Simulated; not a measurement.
## S_i (6-fold void) (+1) in a 72-atom cell of CdS (P6_3mc)

Wanted: the geometry of S_i (6-fold void) at charge +1 in CdS (P6_3mc), and the states that it brings. We take a cell of 72 host atoms with 1 S put in.

Calculated with an electronic-structure code; plane-wave PAW DFT, r2SCAN; relaxation and single points of a defect supercell at fixed charge in a uniform background.

## (1) Starting point

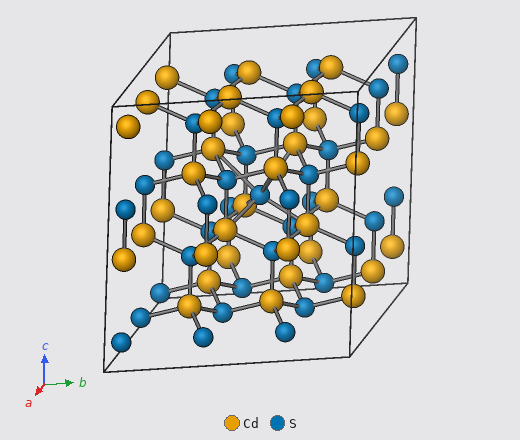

Start, viewed slightly off an axis; cadmium orange, sulfur blue. Bonds to atoms that aren't drawn are left out.

The cell holds 73 atoms: 36 Cd and 37 S. Cell: a = 12.492 Å, b = 12.492 Å, c = 13.535 Å, α = 90.0°, β = 90.0°, γ = 120.0°. It derives from CdS (space group P6_3mc). Nearest the centre at fractional (0.667, 0.667, 0.094): S73 at 0.00 Å, Cd66 at 2.72 Å, S68 at 2.72 Å, S60 at 2.72 Å, Cd58 at 2.72 Å, S36 at 2.72 Å, Cd34 at 2.72 Å, Cd65 at 3.20 Å. The cell carries charge +1.

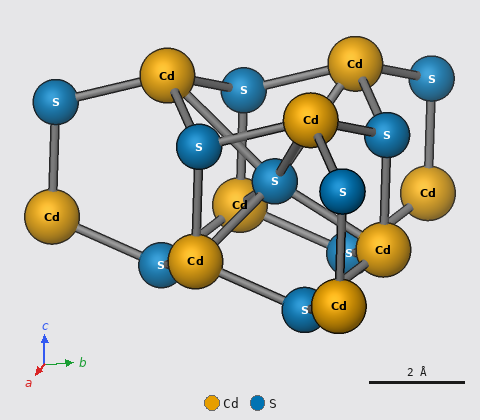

The atoms within 5 Å of the centre.

Screening for the image-charge correction: ε∞ = (6.29, 6.29, 6.38), ε0 = (9.82, 9.82, 10.49), computed on the host (DFPT, PBEsol, on the r2SCAN cell), and a cell off the functional's own equilibrium shifts the ionic part.

The cell's shortest repeat is 12.5 Å.

Spin is on, and the cell's moment is fixed at 1 μB.

## (2) Relaxing the atoms, r2SCAN

Each atom starts 0.05 Å or so off its site in a random direction: a symmetric start keeps its symmetry, and would miss off-centre moves and Jahn–Teller distortions. Forces are taken at one point at (¼, ¼, ¼). The cell holds 1 electron fewer than the neutral one, with a uniform background that keeps it neutral on the whole. The electron count is odd, so at least one spin is unpaired; this run locks the moment at 1 μB.

The input, qp1_M1.relax/input.yaml:

```yaml
crystal:
  lattice:
    - [12.49167632, -9.0e-08, 0.0]
    - [-6.24583809, 10.81810907, 0.0]
    - [0.0, 0.0, 13.53501317]
  atoms:
    - { symbol: Cd, position: [0.22222222, 0.11111111, 0.25005262] }
    - { symbol: Cd, position: [0.11111111, 0.22222222, 5.262e-05] }
    - { symbol: S, position: [0.22222222, 0.11111111, 0.43844738] }
    - { symbol: S, position: [0.11111111, 0.22222222, 0.18844738] }
    - { symbol: Cd, position: [0.22222222, 0.11111111, 0.75005262] }
    - { symbol: Cd, position: [0.11111111, 0.22222222, 0.50005262] }
    - { symbol: S, position: [0.22222222, 0.11111111, 0.93844738] }
    - { symbol: S, position: [0.11111111, 0.22222222, 0.68844738] }
    - { symbol: Cd, position: [0.22222222, 0.44444444, 0.25005262] }
    - { symbol: Cd, position: [0.11111111, 0.55555556, 5.262e-05] }
    - { symbol: S, position: [0.22222222, 0.44444444, 0.43844738] }
    - { symbol: S, position: [0.11111111, 0.55555556, 0.18844738] }
    - { symbol: Cd, position: [0.22222222, 0.44444444, 0.75005262] }
    - { symbol: Cd, position: [0.11111111, 0.55555556, 0.50005262] }
    - { symbol: S, position: [0.22222222, 0.44444444, 0.93844738] }
    - { symbol: S, position: [0.11111111, 0.55555556, 0.68844738] }
    - { symbol: Cd, position: [0.22222222, 0.77777778, 0.25005262] }
    - { symbol: Cd, position: [0.11111111, 0.88888889, 5.262e-05] }
    - { symbol: S, position: [0.22222222, 0.77777778, 0.43844738] }
    - { symbol: S, position: [0.11111111, 0.88888889, 0.18844738] }
    - { symbol: Cd, position: [0.22222222, 0.77777778, 0.75005262] }
    - { symbol: Cd, position: [0.11111111, 0.88888889, 0.50005262] }
    - { symbol: S, position: [0.22222222, 0.77777778, 0.93844738] }
    - { symbol: S, position: [0.11111111, 0.88888889, 0.68844738] }
    - { symbol: Cd, position: [0.55555556, 0.11111111, 0.25005262] }
    - { symbol: Cd, position: [0.44444444, 0.22222222, 5.262e-05] }
    - { symbol: S, position: [0.55555556, 0.11111111, 0.43844738] }
    - { symbol: S, position: [0.44444444, 0.22222222, 0.18844738] }
    - { symbol: Cd, position: [0.55555556, 0.11111111, 0.75005262] }
    - { symbol: Cd, position: [0.44444444, 0.22222222, 0.50005262] }
    - { symbol: S, position: [0.55555556, 0.11111111, 0.93844738] }
    - { symbol: S, position: [0.44444444, 0.22222222, 0.68844738] }
    - { symbol: Cd, position: [0.55555556, 0.44444444, 0.25005262] }
    - { symbol: Cd, position: [0.44444444, 0.55555556, 5.262e-05] }
    - { symbol: S, position: [0.55555556, 0.44444444, 0.43844738] }
    - { symbol: S, position: [0.44444444, 0.55555556, 0.18844738] }
    - { symbol: Cd, position: [0.55555556, 0.44444444, 0.75005262] }
    - { symbol: Cd, position: [0.44444444, 0.55555556, 0.50005262] }
    - { symbol: S, position: [0.55555556, 0.44444444, 0.93844738] }
    - { symbol: S, position: [0.44444444, 0.55555556, 0.68844738] }
    - { symbol: Cd, position: [0.55555556, 0.77777778, 0.25005262] }
    - { symbol: Cd, position: [0.44444444, 0.88888889, 5.262e-05] }
    - { symbol: S, position: [0.55555556, 0.77777778, 0.43844738] }
    - { symbol: S, position: [0.44444444, 0.88888889, 0.18844738] }
    - { symbol: Cd, position: [0.55555556, 0.77777778, 0.75005262] }
    - { symbol: Cd, position: [0.44444444, 0.88888889, 0.50005262] }
    - { symbol: S, position: [0.55555556, 0.77777778, 0.93844738] }
    - { symbol: S, position: [0.44444444, 0.88888889, 0.68844738] }
    - { symbol: Cd, position: [0.88888889, 0.11111111, 0.25005262] }
    - { symbol: Cd, position: [0.77777778, 0.22222222, 5.262e-05] }
    - { symbol: S, position: [0.88888889, 0.11111111, 0.43844738] }
    - { symbol: S, position: [0.77777778, 0.22222222, 0.18844738] }
    - { symbol: Cd, position: [0.88888889, 0.11111111, 0.75005262] }
    - { symbol: Cd, position: [0.77777778, 0.22222222, 0.50005262] }
    - { symbol: S, position: [0.88888889, 0.11111111, 0.93844738] }
    - { symbol: S, position: [0.77777778, 0.22222222, 0.68844738] }
    - { symbol: Cd, position: [0.88888889, 0.44444444, 0.25005262] }
    - { symbol: Cd, position: [0.77777778, 0.55555556, 5.262e-05] }
    - { symbol: S, position: [0.88888889, 0.44444444, 0.43844738] }
    - { symbol: S, position: [0.77777778, 0.55555556, 0.18844738] }
    - { symbol: Cd, position: [0.88888889, 0.44444444, 0.75005262] }
    - { symbol: Cd, position: [0.77777778, 0.55555556, 0.50005262] }
    - { symbol: S, position: [0.88888889, 0.44444444, 0.93844738] }
    - { symbol: S, position: [0.77777778, 0.55555556, 0.68844738] }
    - { symbol: Cd, position: [0.88888889, 0.77777778, 0.25005262] }
    - { symbol: Cd, position: [0.77777778, 0.88888889, 5.262e-05] }
    - { symbol: S, position: [0.88888889, 0.77777778, 0.43844738] }
    - { symbol: S, position: [0.77777778, 0.88888889, 0.18844738] }
    - { symbol: Cd, position: [0.88888889, 0.77777778, 0.75005262] }
    - { symbol: Cd, position: [0.77777778, 0.88888889, 0.50005262] }
    - { symbol: S, position: [0.88888889, 0.77777778, 0.93844738] }
    - { symbol: S, position: [0.77777778, 0.88888889, 0.68844738] }
    - { symbol: S, position: [0.666667, 0.666667, 0.09425] }
  host:
    repeats: [3, 3, 2]
    atoms:
      - { symbol: Cd, position: [0.66666667, 0.33333333, 0.50010523] }
      - { symbol: Cd, position: [0.33333333, 0.66666667, 0.00010523] }
      - { symbol: S, position: [0.66666667, 0.33333333, 0.87689477] }
      - { symbol: S, position: [0.33333333, 0.66666667, 0.37689477] }
total_charge: 1
basis:
  ecutwfc: 500
  xc_grid: 2
hamiltonian:
  xc: r2scan
  pseudopotentials: { kind: paw, paw: { folder: soft_1 } }
kpoints:
  mp_grid: { grid: [1, 1, 1], shift: [0.25, 0.25, 0.25] }
magnetization:
  spin_polarized: true
  initial_magnetization: 1
  spin_locking: { lock_magnetization: hard }
scf:
  occupations: { method: fixed }
  max_iter: 100
output:
  forces: true
  charged_corrections:
    epsilon: [6.29, 6.29, 6.38]
    static_epsilon: [9.82, 9.82, 10.49]
    defect_position: [0.666667, 0.666667, 0.09425]
relax:
  f_tol: 0.02
  max_steps: 80
  random_displacement: { amplitude: 0.05, seed: 8273 }
checkpoint:
  write: "../qp1_M1.relax.run"
  compress: false
  write_wavefunctions: true
  write_every: 100000
```

On the command line:

```
dft run input.yaml --threads 5 --pin off --max-ram 37683MiB --backend cuda --events-out ev --progress --plain --runs-dir out
```

Numbers of over 12 decimals in the logs are rounded to 6 here.

The program printed:

```text
[... repeated set-up lines and file paths are left out, and long positions are rounded to six places ...]
Warning: This run holds its total moment fixed (magnetization.spin_locking.lock_magnetization: hard) and mixes its density by anderson or broyden (scf.mixing.algorithm, typed or taken by auto). [...]
Engine: dft, x86_64-unknown-linux-gnu
Pseudopotentials: kind: paw
Pseudopotential: Cd, paw, valence charge 20, recommended cutoff 500 eV (meta_gga), soft_1/Cd.paw
Pseudopotential: S, paw, valence charge 6, recommended cutoff 500 eV (meta_gga), soft_1/S.paw
Functional definition: r2SCAN
  parameter k0 = 0.174
  parameter k1 = 0.065
  parameter a1 = 4.9479
  exchange = r2scan_x(k0 = k0, k1 = k1, a1 = a1)
  correlation = r2scan_c
device memory: the entry about to start is reckoned to put 13.9 GiB on a device that reports 78.6 GiB free
GPU FFT provider: cuFFT
GPU libraries: cuBLAS 13.8.2, cuFFT 12.4.0, cuSOLVER 12.3.4
Crystal: 73 atoms, lattice volume = 1829.072 Å³
Basis set: ecut = 500 eV, 46549 PW (Γ), exchange–correlation on 192×192×200 points (8 copies of the dense FFT grid, shifted against one another)
Bands: 566, of which v1, the nominal top of the filled ones, is band 471 counted from 1 (470 counted from 0)
Symmetry: 1 space group operations
k-points: 1
Non-local potential: Cd, projectors of the file, l = 0: 3, l = 1: 2, l = 2: 2, l = 3: 1
Non-local potential: S, projectors of the file, l = 0: 2, l = 1: 2, l = 2: 1
PAW form: soft (Blöchl's): semilocal exchange-correlation on the pseudo side does not see the compensation charge
PAW frozen core: Cd, regenerated for the run's functional (the file was generated under x = pbe(κ = 0.804, μ = 0.219515), c = pbe(β = 0.066725))
PAW frozen core: S, regenerated for the run's functional (the file was generated under x = pbe(κ = 0.804, μ = 0.219515), c = pbe(β = 0.066725))
PAW one-centre angular grid: Cd, 590 points (default); XC on 160 Gauss nodes
PAW one-centre angular grid: S, 302 points (default); XC on 160 Gauss nodes
Initial density: superposition of atomic densities (chi_scale 0.1, normalization cell, long waves kept (reshape's long-wave potential 0.19 eV rms))
Starting moments: Σ|m| = 1 μB on 73 of 73 sites
Initial wavefunctions: pseudopotential atomic-orbital guess
GPU buffer pool allocated for 921600 grid points (all kernels)
GPU transforms: local potential and band sums: pruned to the plane-wave sphere, on 96×96×100
Functional: x = r2scan, c = r2scan; τ floored in thin density (d = 2e-4 eV/Å³)
iter 1 solved again at ethr=2.55e-3 eV; its pass at ethr=3.10e-3 eV (dr2=2.40e1 eV) is discarded
SCF iter   1: F=—  HF=-331235.071090 eV  |F-HF|=—  |Δ(HF+E_count)|=         —  Δρ=1.83e-2 (↑1.70e-2 ↓1.83e-2)  dr2=2.39e1  dr2_τ=1.40e-1  dr2_m=7.79e-2  M=1.000 μB ∫|m|=1.052 μB  β_m=1.20  ethr=2.55e-3  ⟨swp⟩=1.0  Hψ=4508  notcnv=0  defer=180
preconditioner: auto → Resta (q_TF=auto, 2.442 Å⁻¹)  ε∞=4.3  [insulator: Δε(μ)=0.118 eV  Ē_g=12.269 eV  n_scr=442 (ndim 8)  ℏωp=22.2 eV  f_vac=0.077  ε∞_Penn≈4.3]
spin=Collinear: Resta preconditioning applied to the charge; magnetization (m = ρ↑ − ρ↓) channel mixes plain (no charge-response kernel on spin).
SCF iter   2: F=—  HF=-331233.011220 eV  |F-HF|=—  |Δ(HF+E_count)|=    2.06e0  Δρ=1.15e-2 (↑1.14e-2 ↓1.15e-2)  dr2=9.09e0  dr2_τ=1.36e-1  dr2_m=3.10e-2  M=1.000 μB ∫|m|=1.550 μB  β_m=1.20  ethr=2.54e-3  ⟨swp⟩=2.5  Hψ=1249  notcnv=0  defer=187  κ⁻¹=1.0e0(r=1)
SCF iter   3: F=—  HF=-331233.235029 eV  |F-HF|=—  |Δ(HF+E_count)|=   2.24e-1  Δρ=5.20e-3 (↑5.13e-3 ↓5.20e-3)  dr2=1.60e0  dr2_τ=1.50e-2  dr2_m=5.93e-3  M=1.000 μB ∫|m|=2.464 μB  β_m=1.20  ethr=9.66e-4  ⟨swp⟩=3.0  Hψ=1917  notcnv=0  defer=187  κ⁻¹=5.6e-2(r=2)
SCF iter   4: F=—  HF=-331233.381752 eV  |F-HF|=—  |Δ(HF+E_count)|=   1.47e-1  Δρ=3.18e-3 (↑3.16e-3 ↓3.18e-3)  dr2=6.36e-1  dr2_τ=3.91e-3  dr2_m=2.49e-3  M=1.000 μB ∫|m|=2.564 μB  β_m=1.20  ethr=1.70e-4  ⟨swp⟩=3.0  Hψ=1916  notcnv=0  defer=187  κ⁻¹=1.9e-2(r=3)
SCF iter   5: F=—  HF=-331233.494795 eV  |F-HF|=—  |Δ(HF+E_count)|=   1.13e-1  Δρ=8.99e-4 (↑8.99e-4 ↓8.55e-4)  dr2=5.66e-2  dr2_τ=3.95e-4  dr2_m=1.55e-3  M=1.000 μB ∫|m|=2.529 μB  β_m=1.20  ethr=6.75e-5  ⟨swp⟩=3.0  Hψ=1612  notcnv=0  defer=187  κ⁻¹=1.8e-3(r=4)
SCF iter   6: F=—  HF=-331233.519414 eV  |F-HF|=—  |Δ(HF+E_count)|=   2.46e-2  Δρ=5.58e-4 (↑5.35e-4 ↓5.58e-4)  dr2=1.77e-2  dr2_τ=1.84e-4  dr2_m=4.35e-4  M=1.000 μB ∫|m|=2.534 μB  β_m=1.20  ethr=6.02e-6  ⟨swp⟩=3.0  Hψ=2265  notcnv=0  defer=187  κ⁻¹=7.1e-4(r=5)
SCF iter   7: F=—  HF=-331233.532154 eV  |F-HF|=—  |Δ(HF+E_count)|=   1.27e-2  Δρ=3.40e-4 (↑3.37e-4 ↓3.40e-4)  dr2=6.06e-3  dr2_τ=9.44e-5  dr2_m=2.01e-4  M=1.000 μB ∫|m|=2.545 μB  β_m=1.20  ethr=1.88e-6  ⟨swp⟩=3.0  Hψ=2265  notcnv=0  defer=187  κ⁻¹=2.5e-4(r=6)
SCF iter   8: F=—  HF=-331233.533576 eV  |F-HF|=—  |Δ(HF+E_count)|=   1.42e-3  Δρ=1.45e-4 (↑1.40e-4 ↓1.45e-4)  dr2=1.36e-3  dr2_τ=1.15e-5  dr2_m=4.89e-5  M=1.000 μB ∫|m|=2.552 μB  β_m=1.20  ethr=6.44e-7  ⟨swp⟩=3.0  Hψ=2445  notcnv=0  defer=187  κ⁻¹=4.9e-5(r=7)
[...]
relax step  17: F+E_penalty+E_count = -331236.22657740 eV  Δ(F+E_penalty+E_count) = -6.112e-4 eV  max|allowed force component| = 7.260e-3 eV/Å  Δτ_max = 0.0163 Å  (12 SCF iters, accepted)
NSCF: frozen V_eff on 1 k-points
the band table was solved once a step of the walk had ended and its energy, with any forces and stress, was formed, with the checks that follow a solve (5599 applications of the Hamiltonian). They found nothing against the state; [...]
iter 1 solved again at ethr=1.00e-12 eV; its pass at ethr=3.10e-3 eV (dr2=9.30e-9 eV) is discarded
SCF iter   1: F=—  HF=-331236.226577 eV  |F-HF|=—  |Δ(HF+E_count)|=         —  Δρ=5.13e-7 (↑4.09e-7 ↓5.13e-7)  dr2=9.26e-9  dr2_τ=1.04e-10  dr2_m=4.47e-10  M=1.000 μB ∫|m|=1.171 μB  β_m=1.20  ethr=1.00e-12  ⟨swp⟩=2.0  Hψ=4081  notcnv=0
SCF iter   2: F=-331236.226577 eV  HF=-331236.226577 eV  |F-HF|=2.97e-9  |Δ(HF+E_count)|=   3.73e-9  Δρ=4.09e-7 (↑3.19e-7 ↓4.09e-7)  dr2=6.77e-9  dr2_τ=4.89e-11  dr2_m=1.26e-10  M=1.000 μB ∫|m|=1.171 μB  ethr=1.00e-12  ⟨swp⟩=3.0  Hψ=2734  notcnv=0
SCF 18 converged in 2 iterations: F = -331236.226577 eV  dr2 = 6.77e-9
NSCF: frozen V_eff on 1 k-points
the band table was solved once a step of the walk had ended and its energy, with any forces and stress, was formed, with the checks that follow a solve (3992 applications of the Hamiltonian). They found nothing against the state; [...]
SCF converged after 2 iterations
Stability not checked: this state was not tested for a lower state beside it, because the mixer in use, unlike msr1, does not test its closes by its own steps (another_mixer; see scf.mixing.algorithm and scf.lower_state_search)
Magnetization: 1.0000 μB (471.0000 up, 470.0000 down)
Absolute magnetization: 1.1714 μB (∫|ρ↑−ρ↓|, with the PAW one-centre terms)
Spin contamination: 0.0061 ħ² per cell (⟨S²⟩ above its minimum at these occupations)
Per-site moments (μB) at R_I (Å): [(0.00100411, 1.045986), (1.388362911855794e-5, 1.044556), (0.000244129, 1.044899), [... 70 left out ...]
Free energy (F): -331236.226577 eV
Harris-Foulkes:  -331236.226577 eV  (|F-HF|=2.97e-9)
Internal energy: -331236.226577 eV  (E = F + TS)
E sigma→0 (E₀):  -331236.226577 eV
Fermi energy:    6.360915 (↑ 6.277699, ↓ 6.360915) eV
--- Per-component energies (eV) ---
  E_band       = -19373.804618
  E_kinetic    = 19743.643641
  E_local      = -146947.654389  (includes V_loc(G=0)·N_el)
  E_nonlocal   = 5643.766415
  E_hartree    = 66901.865265
  E_xc         = -8443.230869
  E_vxc        = -11075.324875  (∫ρ·V_xc dr)
  E_paw        = -171216.992045  (= ΣΔE_a)
  E_vpaw       = -21232.160964  (= ΣTr[D̂ρ^β])
  E_aug_tail   = 0.000366  (compensation charges beyond the density's cutoff)
  E_vtau       = 690.194741  (kinetic-family band-sum trace: ∫τ·v_τ [+ j·A + Jᵃ·Aᵃ] dr)
  E_ewald      = -96893.232061
  E_core_change = -24.392899  (= ΣΔE_core)
  E_smearing   = -0.000000  (= −TS)
  E_closure    = -0.000000  (closes the sum)
  E_deformation_potential = 12.605779  (in the stress; not in F)
  Σ components = -331236.226577   (vs F -331236.226577, Δ=0.00e0)
--- Forces (eV/Å), atoms counted from 1 ---
  atom   1  Cd    -0.00171696    -0.00075109     0.00134026
  atom   2  Cd    -0.00087158    -0.00127320    -0.00199150
  [... 31 atoms left out ...]
  atom  34  Cd    -0.00341512    -0.00123450     0.00254817
  [... 1 atom left out ...]
  atom  36  S     -0.00523551    -0.00300750    -0.00099015
  [... 4 atoms left out ...]
  atom  41  Cd    -0.00053657    -0.00116294     0.00168274
  [... 16 atoms left out ...]
  atom  58  Cd    -0.00060873     0.00120623     0.00330355
  [... 1 atom left out ...]
  atom  60  S      0.00127526     0.00223136     0.00170272
  [... 4 atoms left out ...]
  atom  65  Cd     0.00180730     0.00206808    -0.00028189
  atom  66  Cd    -0.00120626    -0.00079118     0.00049583
  [... 1 atom left out ...]
  atom  68  S      0.00155973    -0.00173064    -0.00066798
  [... 2 atoms left out ...]
  atom  71  S     -0.00379377    -0.00479623     0.00164750
  [... 1 atom left out ...]
  atom  73  S     -0.00227164    -0.00119030     0.00099851
  max |Σ_I F_I| component: 1.55e-2 eV/Å
--- Charged-cell corrections in eV (Makov–Payne, q = +1.000 e, ε = [9.820, 9.820, 10.490]) ---
  F (periodic)     = -331236.226577  (uncorrected; the corrections below are reported, never added to it)
  E_corr1          = +0.166944  (monopole, q²α_M/2ε̄L, of the cell on which ε is isotropic)
  F Makov-Payne    = -331236.059633  (F + E_corr1; no measured alignment; for a localised charge, not one spread in a band: unchecked)
  no potential alignment in this run, which stands beside a crystal: run the host's input off dft write-host-input, and read the two finished runs by dft place-levels (neither reads a slab, a wire or a sheet, whose cell leaves a vacuum)
--- Band table (eV) ---
  k-point 0 ↑: bands = ["-97.9743", "-97.8541", "-97.8022", "-97.7927", [... 558 left out ...] "13.9236", "13.9568", "13.9768", "14.0063"]
  k-point 0 ↓: bands = ["-97.9616", "-97.8477", "-97.7957", "-97.7876", [... 558 left out ...] "13.9290", "13.9638", "13.9852", "14.0149"]
--- Relaxed structure (17 steps of the walk, 16 accepted, 0 SCFs on fresh bases) ---
  F+E_penalty+E_count = -331236.22657740 eV   max|allowed force component| = 7.260e-3 eV/Å
  atoms:
    - { symbol: Cd, position: [0.223787, 0.113848, 0.249018] }
    - { symbol: Cd, position: [0.109492, 0.222967, -0.000778] }
    [... 31 atoms left out ...]
    - { symbol: Cd, position: [0.444092, 0.556115, -0.000826] }
    [... 1 atom left out ...]
    - { symbol: S, position: [0.439217, 0.557198, 0.187870] }
    [... 4 atoms left out ...]
    - { symbol: Cd, position: [0.549981, 0.778579, 0.249987] }
    [... 16 atoms left out ...]
    - { symbol: Cd, position: [0.782318, 0.559865, -0.044288] }
    [... 1 atom left out ...]
    - { symbol: S, position: [0.866792, 0.577473, 0.149653] }
    [... 4 atoms left out ...]
    - { symbol: Cd, position: [0.899815, 0.816281, 0.257816] }
    - { symbol: Cd, position: [0.773939, 0.889883, -0.002062] }
    [... 1 atom left out ...]
    - { symbol: S, position: [0.772030, 0.900004, 0.186668] }
    [... 2 atoms left out ...]
    - { symbol: S, position: [0.890988, 0.787409, 0.931248] }
    [... 1 atom left out ...]
    - { symbol: S, position: [0.720199, 0.600798, 0.171405] }
```

Run time: 59 s. Hardware: 1 × NVIDIA H100 80GB HBM3 with 5 threads of AMD EPYC 7R13 (Zen 3), shared host; peak memory 4.8 GiB.

(Part 1 of 2 ends here.)

[Logs are printed without paths, hosts, clocks, repeated set-up lines and the standing remarks that a program may print on its own settings, such as how far it seeks lower states.]

[Hosts, paths, dates, database ids (printed as entryN), source tags and the programs' standing remarks are cut or masked in the printed files.]

[A defect's name tells the site on which it was built; relaxed atoms can leave that site.]

[For some hosts the program warned that the k-mesh of the response run may be too coarse for force constants and the static dielectric constant; such warnings are not shown here.]
